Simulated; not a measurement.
# TiN (sextet): PBE, BLYP, r2SCAN, B97M-V, PBE0, B3LYP over vertical spin and charge gaps, def2-QZVPP

Aim: run TiN (sextet) with these functionals over vertical spin and charge gaps, and hold them against the top wave-function level at the same points.

Program: an electronic-structure code, Gaussian basis. Level of theory: def2-QZVPP, all electrons in the functionals. These are calculated values, not measurements.

To be run: PBE, BLYP, r2SCAN, B97M-V, PBE0, B3LYP, at charge 0, sextet; charge 0, quartet; charge 0, octet; charge 1, quintet; charge 1, septet.

**1. The system**

The geometry is a PBE0/def2-TZVP stationary point (not a proven minimum).

2 atoms, charge 0, spin multiplicity 6.

Atoms are counted from 1 here; the program's logs count them from 0.

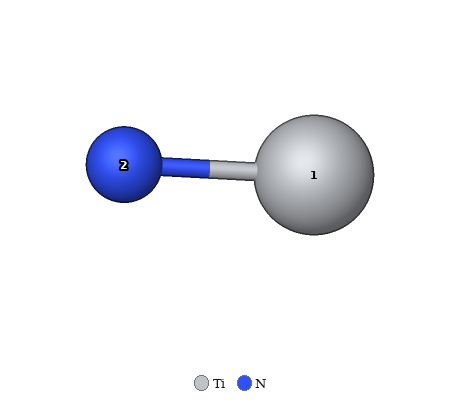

The structure; titanium light grey, nitrogen blue; atoms are numbered from 1 in the order of the file.

No dispersion term is added; B97M-V holds VV10 nonlocal correlation. B3LYP takes the VWN-RPA correlation.

The geometry shown and the zero of energy belong to the point charge 0, sextet. The yardstick, UCCSD(T), and other wave-function levels (R restricted, U unrestricted, valence and pair active spaces) come from earlier runs.

**2. PBE, charge 0, sextet**

Contents of in.yaml:

```yaml
crystal:
  periodic: [false, false, false]
  atoms:
    - {symbol: Ti, position_ang: [0.000000, 0.000000, 0.000000]}
    - {symbol: N, position_ang: [0.000000, 0.000000, 2.039600]}
basis:
  gaussian: {orbitals: "def2-QZVPP.json"}
magnetization: {spin_polarized: true, initial_magnetization: 5}
hamiltonian: {xc: {name: PBE}}
output: {orbitals: {seedname: orbitals}}
```

Launch:

```bash
$ dft run in.yaml --threads 2 --pin off --events-out ev --progress --plain --max-ram 16896MiB --backend cuda --devices 0, --max-vram 18GiB
```

The program printed (excerpt; [...] marks lines left out):

```text
Functional definition: PBE
  name "PBE"
  cite "Perdew, Burke & Ernzerhof, Phys. Rev. Lett. 77, 3865 (1996) doi:10.1103/PhysRevLett.77.3865"
  parent pbe
[...]
639 factors; their error is unknown
[...]
mean field -24592.59415976 eV, -903.7611659123 hartree, gradient 1.9e-5 eV, S^2 8.754092; 12 other end points of the search recorded, 0 dependent functions left out
reference -24592.59420667 eV, -903.7611676361 hartree; 17, 12 occupied and 133, 138 virtual orbitals, 639 factors
Total energy: -24592.59420667 eV, -903.7611676361 hartree
```

It took 7.5 s on 1 × H100 (card shared with other runs) with 2 threads of AMD EPYC 7R13, shared host; peak host memory 0.84 GiB.

From the report: ⟨S²⟩ of the determinant 8.754 (pure sextet: 8.75).

**3. PBE, charge 0, quartet**

Changes to in.yaml since step 2:

```diff
@@ -7,3 +7,3 @@
   gaussian: {orbitals: "def2-QZVPP.json"}
-magnetization: {spin_polarized: true, initial_magnetization: 5}
+magnetization: {spin_polarized: true, initial_magnetization: 3}
 hamiltonian: {xc: {name: PBE}}
```

Same command.

The program printed (excerpt; [...] marks lines left out):

```text
Functional definition: PBE
  name "PBE"
  cite "Perdew, Burke & Ernzerhof, Phys. Rev. Lett. 77, 3865 (1996) doi:10.1103/PhysRevLett.77.3865"
  parent pbe
[...]
639 factors; their error is unknown
[...]
mean field -24593.59243194 eV, -903.7978517380 hartree, gradient 7.1e-6 eV, S^2 3.789521; 9 other end points of the search recorded, 0 dependent functions left out
reference -24593.59247730 eV, -903.7978534051 hartree; 16, 13 occupied and 134, 137 virtual orbitals, 639 factors
Total energy: -24593.59247730 eV, -903.7978534051 hartree
```

Wall time 6.5 s (1 × H100 (card shared with other runs) with 2 threads of AMD EPYC 7R13, shared host); peak host memory 0.84 GiB.

From the report: ⟨S²⟩ of the determinant 3.790 (pure quartet: 3.75).

From charge 0, sextet: -23.0 kcal/mol.

**4. PBE, charge 0, octet**

Changes to in.yaml since step 3:

```diff
@@ -7,3 +7,3 @@
   gaussian: {orbitals: "def2-QZVPP.json"}
-magnetization: {spin_polarized: true, initial_magnetization: 3}
+magnetization: {spin_polarized: true, initial_magnetization: 7}
 hamiltonian: {xc: {name: PBE}}
```

Launched as before.

The program printed (excerpt; [...] marks lines left out):

```text
Functional definition: PBE
  name "PBE"
  cite "Perdew, Burke & Ernzerhof, Phys. Rev. Lett. 77, 3865 (1996) doi:10.1103/PhysRevLett.77.3865"
  parent pbe
[...]
639 factors; their error is unknown
[...]
mean field -24588.94750452 eV, -903.6271538037 hartree, gradient 9.5e-7 eV, S^2 15.752257; 10 other end points of the search recorded, 0 dependent functions left out
reference -24588.94755483 eV, -903.6271556526 hartree; 18, 11 occupied and 132, 139 virtual orbitals, 639 factors
Total energy: -24588.94755483 eV, -903.6271556526 hartree
```

Wall time 4.4 s (1 × H100 (card shared with other runs) with 2 threads of AMD EPYC 7R13, shared host); peak host memory 0.85 GiB.

From the report: ⟨S²⟩ of the determinant 15.752 (pure octet: 15.75).

From charge 0, sextet: +84.1 kcal/mol.

**5. PBE, charge 1, quintet**

Changes to in.yaml since step 4:

```diff
@@ -7,3 +7,4 @@
   gaussian: {orbitals: "def2-QZVPP.json"}
-magnetization: {spin_polarized: true, initial_magnetization: 7}
+total_charge: 1
+magnetization: {spin_polarized: true, initial_magnetization: 4}
 hamiltonian: {xc: {name: PBE}}
```

Same command.

The program printed (excerpt; [...] marks lines left out):

```text
Functional definition: PBE
  name "PBE"
  cite "Perdew, Burke & Ernzerhof, Phys. Rev. Lett. 77, 3865 (1996) doi:10.1103/PhysRevLett.77.3865"
  parent pbe
[...]
639 factors; their error is unknown
[...]
mean field -24585.63435057 eV, -903.5053976419 hartree, gradient 8.4e-6 eV, S^2 6.003661; 13 other end points of the search recorded, 0 dependent functions left out
reference -24585.63439644 eV, -903.5053993277 hartree; 16, 12 occupied and 134, 138 virtual orbitals, 639 factors
Total energy: -24585.63439644 eV, -903.5053993277 hartree
```

It took 7.5 s on 1 × H100 (card shared with other runs) with 2 threads of AMD EPYC 7R13, shared host; peak host memory 0.84 GiB.

From the report: ⟨S²⟩ of the determinant 6.004 (pure quintet: 6.00).

From charge 0, sextet: +160.5 kcal/mol.

**6. PBE, charge 1, septet**

Changes to in.yaml since step 5:

```diff
@@ -8,3 +8,3 @@
 total_charge: 1
-magnetization: {spin_polarized: true, initial_magnetization: 4}
+magnetization: {spin_polarized: true, initial_magnetization: 6}
 hamiltonian: {xc: {name: PBE}}
```

Launched as before.

The program printed (excerpt; [...] marks lines left out):

```text
Functional definition: PBE
  name "PBE"
  cite "Perdew, Burke & Ernzerhof, Phys. Rev. Lett. 77, 3865 (1996) doi:10.1103/PhysRevLett.77.3865"
  parent pbe
[...]
639 factors; their error is unknown
[...]
mean field -24583.49827392 eV, -903.4268982729 hartree, gradient 8.6e-6 eV, S^2 12.002172; 15 other end points of the search recorded, 0 dependent functions left out
reference -24583.49832267 eV, -903.4269000646 hartree; 17, 11 occupied and 133, 139 virtual orbitals, 639 factors
Total energy: -24583.49832267 eV, -903.4269000646 hartree
```

Run time: 8 s. Hardware: 1 × H100 (card shared with other runs) with 2 threads of AMD EPYC 7R13, shared host; peak host memory 0.84 GiB.

From the report: ⟨S²⟩ of the determinant 12.002 (pure septet: 12.00).

From charge 0, sextet: +209.8 kcal/mol.

**7. BLYP, charge 0, sextet**

Contents of in.yaml:

```yaml
crystal:
  periodic: [false, false, false]
  atoms:
    - {symbol: Ti, position_ang: [0.000000, 0.000000, 0.000000]}
    - {symbol: N, position_ang: [0.000000, 0.000000, 2.039600]}
basis:
  gaussian: {orbitals: "def2-QZVPP.json"}
magnetization: {spin_polarized: true, initial_magnetization: 5}
hamiltonian: {xc: {name: BLYP}}
```

Same command.

The program printed (excerpt; [...] marks lines left out):

```text
Functional definition: BLYP
  name "BLYP"
  cite "Becke, Phys. Rev. A 38, 3098 (1988) doi:10.1103/PhysRevA.38.3098"
  cite "Lee, Yang & Parr, Phys. Rev. B 37, 785 (1988) doi:10.1103/PhysRevB.37.785"
[...]
639 factors; their error is unknown
[...]
mean field -24601.02300951 eV, -904.0709204272 hartree, gradient 1.4e-5 eV, S^2 8.753857; 12 other end points of the search recorded, 0 dependent functions left out
reference -24601.02326575 eV, -904.0709298439 hartree; 17, 12 occupied and 133, 138 virtual orbitals, 639 factors
Total energy: -24601.02326575 eV, -904.0709298439 hartree
```

Wall time 9 s (1 × H100 (card shared with other runs) with 2 threads of AMD EPYC 7R13, shared host); peak host memory 0.84 GiB.

From the report: ⟨S²⟩ of the determinant 8.754 (pure sextet: 8.75).

**8. BLYP, charge 0, quartet**

Changes to in.yaml since step 7:

```diff
@@ -7,3 +7,3 @@
   gaussian: {orbitals: "def2-QZVPP.json"}
-magnetization: {spin_polarized: true, initial_magnetization: 5}
+magnetization: {spin_polarized: true, initial_magnetization: 3}
 hamiltonian: {xc: {name: BLYP}}
```

The command is unchanged.

The program printed (excerpt; [...] marks lines left out):

```text
Functional definition: BLYP
  name "BLYP"
  cite "Becke, Phys. Rev. A 38, 3098 (1988) doi:10.1103/PhysRevA.38.3098"
  cite "Lee, Yang & Parr, Phys. Rev. B 37, 785 (1988) doi:10.1103/PhysRevB.37.785"
[...]
639 factors; their error is unknown
[...]
mean field -24602.13834961 eV, -904.1119084198 hartree, gradient 4.6e-6 eV, S^2 3.769457; 10 other end points of the search recorded, 0 dependent functions left out
reference -24602.13860593 eV, -904.1119178396 hartree; 16, 13 occupied and 134, 137 virtual orbitals, 639 factors
Total energy: -24602.13860593 eV, -904.1119178396 hartree
```

Run time: 6.5 s. Hardware: 1 × H100 (card shared with other runs) with 2 threads of AMD EPYC 7R13, shared host; peak host memory 0.84 GiB.

From the report: ⟨S²⟩ of the determinant 3.769 (pure quartet: 3.75).

From charge 0, sextet: -25.7 kcal/mol.

**9. BLYP, charge 0, octet**

Changes to in.yaml since step 8:

```diff
@@ -7,3 +7,3 @@
   gaussian: {orbitals: "def2-QZVPP.json"}
-magnetization: {spin_polarized: true, initial_magnetization: 3}
+magnetization: {spin_polarized: true, initial_magnetization: 7}
 hamiltonian: {xc: {name: BLYP}}
```

The command is unchanged.

The program printed (excerpt; [...] marks lines left out):

```text
Functional definition: BLYP
  name "BLYP"
  cite "Becke, Phys. Rev. A 38, 3098 (1988) doi:10.1103/PhysRevA.38.3098"
  cite "Lee, Yang & Parr, Phys. Rev. B 37, 785 (1988) doi:10.1103/PhysRevB.37.785"
[...]
639 factors; their error is unknown
[...]
mean field -24597.16962691 eV, -903.9293112285 hartree, gradient 2.7e-6 eV, S^2 15.752898; 12 other end points of the search recorded, 0 dependent functions left out
reference -24597.16990154 eV, -903.9293213210 hartree; 18, 11 occupied and 132, 139 virtual orbitals, 639 factors
Total energy: -24597.16990154 eV, -903.9293213210 hartree
```

It took 4.9 s on 1 × H100 (card shared with other runs) with 2 threads of AMD EPYC 7R13, shared host; peak host memory 0.85 GiB.

From the report: ⟨S²⟩ of the determinant 15.753 (pure octet: 15.75).

From charge 0, sextet: +88.9 kcal/mol.

**10. BLYP, charge 1, quintet**

Changes to in.yaml since step 9:

```diff
@@ -7,3 +7,4 @@
   gaussian: {orbitals: "def2-QZVPP.json"}
-magnetization: {spin_polarized: true, initial_magnetization: 7}
+total_charge: 1
+magnetization: {spin_polarized: true, initial_magnetization: 4}
 hamiltonian: {xc: {name: BLYP}}
```

Launched as before.

The program printed (excerpt; [...] marks lines left out):

```text
Functional definition: BLYP
  name "BLYP"
  cite "Becke, Phys. Rev. A 38, 3098 (1988) doi:10.1103/PhysRevA.38.3098"
  cite "Lee, Yang & Parr, Phys. Rev. B 37, 785 (1988) doi:10.1103/PhysRevB.37.785"
[...]
639 factors; their error is unknown
[...]
mean field -24594.17139536 eV, -903.8191282515 hartree, gradient 9.8e-6 eV, S^2 6.003741; 9 other end points of the search recorded, 0 dependent functions left out
reference -24594.17167455 eV, -903.8191385115 hartree; 16, 12 occupied and 134, 138 virtual orbitals, 639 factors
Total energy: -24594.17167455 eV, -903.8191385115 hartree
```

Run time: 8.5 s. Hardware: 1 × H100 (card shared with other runs) with 2 threads of AMD EPYC 7R13, shared host; peak host memory 0.84 GiB.

From the report: ⟨S²⟩ of the determinant 6.004 (pure quintet: 6.00).

From charge 0, sextet: +158.0 kcal/mol.

**11. BLYP, charge 1, septet**

Changes to in.yaml since step 10:

```diff
@@ -8,3 +8,3 @@
 total_charge: 1
-magnetization: {spin_polarized: true, initial_magnetization: 4}
+magnetization: {spin_polarized: true, initial_magnetization: 6}
 hamiltonian: {xc: {name: BLYP}}
```

Same command.

The program printed (excerpt; [...] marks lines left out):

```text
Functional definition: BLYP
  name "BLYP"
  cite "Becke, Phys. Rev. A 38, 3098 (1988) doi:10.1103/PhysRevA.38.3098"
  cite "Lee, Yang & Parr, Phys. Rev. B 37, 785 (1988) doi:10.1103/PhysRevB.37.785"
[...]
639 factors; their error is unknown
[...]
mean field -24591.91340435 eV, -903.7361486122 hartree, gradient 4.6e-6 eV, S^2 12.002807; 15 other end points of the search recorded, 0 dependent functions left out
reference -24591.91367723 eV, -903.7361586404 hartree; 17, 11 occupied and 133, 139 virtual orbitals, 639 factors
Total energy: -24591.91367723 eV, -903.7361586404 hartree
```

Wall time 4.9 s (1 × H100 (card shared with other runs) with 2 threads of AMD EPYC 7R13, shared host); peak host memory 0.83 GiB.

From the report: ⟨S²⟩ of the determinant 12.003 (pure septet: 12.00).

From charge 0, sextet: +210.1 kcal/mol.

**12. r2SCAN, charge 0, sextet**

Contents of in.yaml:

```yaml
crystal:
  periodic: [false, false, false]
  atoms:
    - {symbol: Ti, position_ang: [0.000000, 0.000000, 0.000000]}
    - {symbol: N, position_ang: [0.000000, 0.000000, 2.039600]}
basis:
  gaussian: {orbitals: "def2-QZVPP.json"}
magnetization: {spin_polarized: true, initial_magnetization: 5}
hamiltonian: {xc: {name: r2SCAN}}
```

Same command.

The program printed (excerpt; [...] marks lines left out):

```text
Functional definition: r2SCAN
  name "r2SCAN"
  cite "Furness, Kaplan, Ning, Perdew & Sun, J. Phys. Chem. Lett. 11, 8208 (2020) doi:10.1021/acs.jpclett.0c02405"
  cite "Furness, Kaplan, Ning, Perdew & Sun, J. Phys. Chem. Lett. 11, 9248 (2020) doi:10.1021/acs.jpclett.0c03077"
  parent r2scan
[...]
639 factors; their error is unknown
[...]
mean field -24598.94065368 eV, -903.9943952619 hartree, gradient 6.7e-6 eV, S^2 8.759282; 16 other end points of the search recorded, 0 dependent functions left out
reference -24598.94067921 eV, -903.9943962002 hartree; 17, 12 occupied and 133, 138 virtual orbitals, 639 factors
Total energy: -24598.94067921 eV, -903.9943962002 hartree
```

Run time: 16 s. Hardware: 1 × H100 (card shared with other runs) with 2 threads of AMD EPYC 7R13, shared host; peak host memory 0.86 GiB.

From the report: ⟨S²⟩ of the determinant 8.759 (pure sextet: 8.75).

**13. r2SCAN, charge 0, quartet**

Changes to in.yaml since step 12:

```diff
@@ -7,3 +7,3 @@
   gaussian: {orbitals: "def2-QZVPP.json"}
-magnetization: {spin_polarized: true, initial_magnetization: 5}
+magnetization: {spin_polarized: true, initial_magnetization: 3}
 hamiltonian: {xc: {name: r2SCAN}}
```

Same command.

The program printed (excerpt; [...] marks lines left out):

```text
Functional definition: r2SCAN
  name "r2SCAN"
  cite "Furness, Kaplan, Ning, Perdew & Sun, J. Phys. Chem. Lett. 11, 8208 (2020) doi:10.1021/acs.jpclett.0c02405"
  cite "Furness, Kaplan, Ning, Perdew & Sun, J. Phys. Chem. Lett. 11, 9248 (2020) doi:10.1021/acs.jpclett.0c03077"
  parent r2scan
[...]
639 factors; their error is unknown
[...]
mean field -24599.53925032 eV, -904.0163932826 hartree, gradient 7.0e-6 eV, S^2 3.973566; 16 other end points of the search recorded, 0 dependent functions left out
reference -24599.53927595 eV, -904.0163942244 hartree; 16, 13 occupied and 134, 137 virtual orbitals, 639 factors
Total energy: -24599.53927595 eV, -904.0163942244 hartree
```

It took 9 s on 1 × H100 (card shared with other runs) with 2 threads of AMD EPYC 7R13, shared host; peak host memory 0.87 GiB.

From the report: ⟨S²⟩ of the determinant 3.974 (pure quartet: 3.75).

From charge 0, sextet: -13.8 kcal/mol.

**14. r2SCAN, charge 0, octet**

Changes to in.yaml since step 13:

```diff
@@ -7,3 +7,3 @@
   gaussian: {orbitals: "def2-QZVPP.json"}
-magnetization: {spin_polarized: true, initial_magnetization: 3}
+magnetization: {spin_polarized: true, initial_magnetization: 7}
 hamiltonian: {xc: {name: r2SCAN}}
```

Launched as before.

The program printed (excerpt; [...] marks lines left out):

```text
Functional definition: r2SCAN
  name "r2SCAN"
  cite "Furness, Kaplan, Ning, Perdew & Sun, J. Phys. Chem. Lett. 11, 8208 (2020) doi:10.1021/acs.jpclett.0c02405"
  cite "Furness, Kaplan, Ning, Perdew & Sun, J. Phys. Chem. Lett. 11, 9248 (2020) doi:10.1021/acs.jpclett.0c03077"
  parent r2scan
[...]
639 factors; their error is unknown
[...]
mean field -24595.73701556 eV, -903.8766637325 hartree, gradient 6.7e-6 eV, S^2 15.755105; 17 other end points of the search recorded, 0 dependent functions left out
reference -24595.73704451 eV, -903.8766647963 hartree; 18, 11 occupied and 132, 139 virtual orbitals, 639 factors
Total energy: -24595.73704451 eV, -903.8766647963 hartree
```

Run time: 11 s. Hardware: 1 × H100 (card shared with other runs) with 2 threads of AMD EPYC 7R13, shared host; peak host memory 0.87 GiB.

From the report: ⟨S²⟩ of the determinant 15.755 (pure octet: 15.75).

From charge 0, sextet: +73.9 kcal/mol.

**15. r2SCAN, charge 1, quintet**

Changes to in.yaml since step 14:

```diff
@@ -7,3 +7,4 @@
   gaussian: {orbitals: "def2-QZVPP.json"}
-magnetization: {spin_polarized: true, initial_magnetization: 7}
+total_charge: 1
+magnetization: {spin_polarized: true, initial_magnetization: 4}
 hamiltonian: {xc: {name: r2SCAN}}
```

Launched as before.

The program printed (excerpt; [...] marks lines left out):

```text
Functional definition: r2SCAN
  name "r2SCAN"
  cite "Furness, Kaplan, Ning, Perdew & Sun, J. Phys. Chem. Lett. 11, 8208 (2020) doi:10.1021/acs.jpclett.0c02405"
  cite "Furness, Kaplan, Ning, Perdew & Sun, J. Phys. Chem. Lett. 11, 9248 (2020) doi:10.1021/acs.jpclett.0c03077"
  parent r2scan
[...]
639 factors; their error is unknown
[...]
mean field -24591.94361694 eV, -903.7372589045 hartree, gradient 4.3e-6 eV, S^2 6.007233; 16 other end points of the search recorded, 0 dependent functions left out
reference -24591.94363295 eV, -903.7372594929 hartree; 16, 12 occupied and 134, 138 virtual orbitals, 639 factors
Total energy: -24591.94363295 eV, -903.7372594929 hartree
```

Wall time 18 s (1 × H100 (card shared with other runs) with 2 threads of AMD EPYC 7R13, shared host); peak host memory 0.88 GiB.

From the report: ⟨S²⟩ of the determinant 6.007 (pure quintet: 6.00).

From charge 0, sextet: +161.4 kcal/mol.

**16. r2SCAN, charge 1, septet**

Changes to in.yaml since step 15:

```diff
@@ -8,3 +8,3 @@
 total_charge: 1
-magnetization: {spin_polarized: true, initial_magnetization: 4}
+magnetization: {spin_polarized: true, initial_magnetization: 6}
 hamiltonian: {xc: {name: r2SCAN}}
```

The command is unchanged.

The program printed (excerpt; [...] marks lines left out):

```text
Functional definition: r2SCAN
  name "r2SCAN"
  cite "Furness, Kaplan, Ning, Perdew & Sun, J. Phys. Chem. Lett. 11, 8208 (2020) doi:10.1021/acs.jpclett.0c02405"
  cite "Furness, Kaplan, Ning, Perdew & Sun, J. Phys. Chem. Lett. 11, 9248 (2020) doi:10.1021/acs.jpclett.0c03077"
  parent r2scan
[...]
639 factors; their error is unknown
[...]
mean field -24590.38002614 eV, -903.6797980025 hartree, gradient 3.5e-6 eV, S^2 12.004648; 23 other end points of the search recorded, 0 dependent functions left out
reference -24590.38004361 eV, -903.6797986443 hartree; 17, 11 occupied and 133, 139 virtual orbitals, 639 factors
Total energy: -24590.38004361 eV, -903.6797986443 hartree
```

Run time: 8 s. Hardware: 1 × H100 (card shared with other runs) with 2 threads of AMD EPYC 7R13, shared host; peak host memory 0.87 GiB.

From the report: ⟨S²⟩ of the determinant 12.005 (pure septet: 12.00).

From charge 0, sextet: +197.4 kcal/mol.

**17. B97M-V, charge 0, sextet**

Contents of in.yaml:

```yaml
crystal:
  periodic: [false, false, false]
  atoms:
    - {symbol: Ti, position_ang: [0.000000, 0.000000, 0.000000]}
    - {symbol: N, position_ang: [0.000000, 0.000000, 2.039600]}
basis:
  gaussian: {orbitals: "def2-QZVPP.json"}
magnetization: {spin_polarized: true, initial_magnetization: 5}
hamiltonian: {xc: {name: B97M-V}}
```

The command is unchanged.

The program printed (excerpt; [...] marks lines left out):

```text
Functional definition: B97M-V
  name "B97M-V"
  cite "Mardirossian & Head-Gordon, J. Chem. Phys. 142, 074111 (2015) doi:10.1063/1.4907719"
  cite "Becke, J. Chem. Phys. 107, 8554 (1997) doi:10.1063/1.475007"
  cite "Vydrov & Van Voorhis, J. Chem. Phys. 133, 244103 (2010) doi:10.1063/1.3521275"
  # Of w^i u^j: cxij and so on, Table III.
[...]
  gx(w, u) = cx00 + cx01*u + cx02*u^2 + (cx10 + cx11*u)*w
[...]
  gos(w, u) = cos00 + cos01*u + cos03*u^3 + cos10*w + cos32*w^3*u^2
[...]
      + integral(e_c_pw_mod_opposite_spin*gos(b97_w_opposite, b97_u_opposite)) + vv10(b, c)
639 factors; their error is unknown
[...]
mean field -24594.45167955 eV, -903.8294285054 hartree, gradient 1.8e-5 eV, S^2 8.759906; 17 other end points of the search recorded, 0 dependent functions left out
reference -24594.45174658 eV, -903.8294309688 hartree; 17, 12 occupied and 133, 138 virtual orbitals, 639 factors
Total energy: -24594.45174658 eV, -903.8294309688 hartree
```

Wall time 30 s (1 × H100 (card shared with other runs) with 2 threads of AMD EPYC 7R13, shared host); peak host memory 0.94 GiB.

From the report: ⟨S²⟩ of the determinant 8.760 (pure sextet: 8.75).

**18. B97M-V, charge 0, quartet**

Changes to in.yaml since step 17:

```diff
@@ -7,3 +7,3 @@
   gaussian: {orbitals: "def2-QZVPP.json"}
-magnetization: {spin_polarized: true, initial_magnetization: 5}
+magnetization: {spin_polarized: true, initial_magnetization: 3}
 hamiltonian: {xc: {name: B97M-V}}
```

Launched as before.

The program printed (excerpt; [...] marks lines left out):

```text
Functional definition: B97M-V
  name "B97M-V"
  cite "Mardirossian & Head-Gordon, J. Chem. Phys. 142, 074111 (2015) doi:10.1063/1.4907719"
  cite "Becke, J. Chem. Phys. 107, 8554 (1997) doi:10.1063/1.475007"
  cite "Vydrov & Van Voorhis, J. Chem. Phys. 133, 244103 (2010) doi:10.1063/1.3521275"
  # Of w^i u^j: cxij and so on, Table III.
[...]
  gx(w, u) = cx00 + cx01*u + cx02*u^2 + (cx10 + cx11*u)*w
[...]
  gos(w, u) = cos00 + cos01*u + cos03*u^3 + cos10*w + cos32*w^3*u^2
[...]
      + integral(e_c_pw_mod_opposite_spin*gos(b97_w_opposite, b97_u_opposite)) + vv10(b, c)
639 factors; their error is unknown
[...]
mean field -24595.01288663 eV, -903.8500524850 hartree, gradient 4.7e-6 eV, S^2 3.906143; 7 other end points of the search recorded, 0 dependent functions left out
reference -24595.01295123 eV, -903.8500548593 hartree; 16, 13 occupied and 134, 137 virtual orbitals, 639 factors
Total energy: -24595.01295123 eV, -903.8500548593 hartree
```

Wall time 12 s (1 × H100 (card shared with other runs) with 2 threads of AMD EPYC 7R13, shared host); peak host memory 0.94 GiB.

From the report: ⟨S²⟩ of the determinant 3.906 (pure quartet: 3.75).

From charge 0, sextet: -12.9 kcal/mol.

[end of part 1 of 2]
